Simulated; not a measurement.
# CrN: which moments are parallel?

CrN, tetragonal, space group P4/nmm (No. 129). Collinear spins, PBEsol. Arrows show the moments; their direction in space is only a way to draw them. Other atoms are drawn small. Thin lines mark a cell that repeats in the calculation.

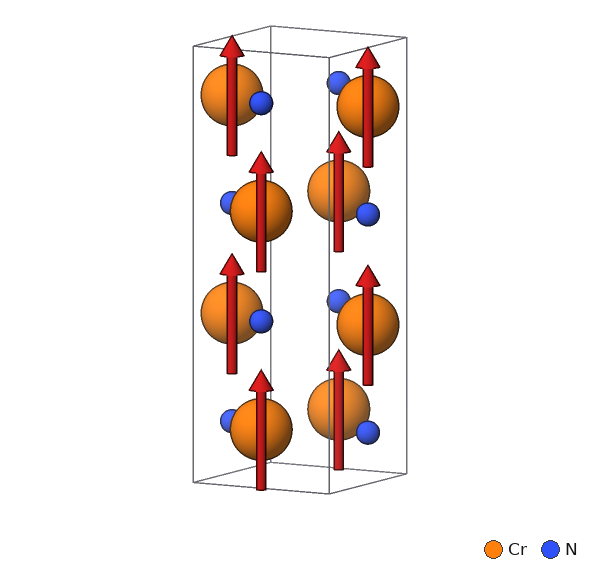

The Cr atoms carry 1.88 μB each, as the program attributes them to the atoms. All Cr moments point the same way: the order is ferromagnetic. One run doesn't tell whether another order has a lower energy.

Measured cost: 6.7 s on 4 threads of Arm Neoverse V1, shared host (SCF, PBEsol, spin-polarised, CrN, 8 atoms, k-mesh 8×8×4, cutoff 420 eV).
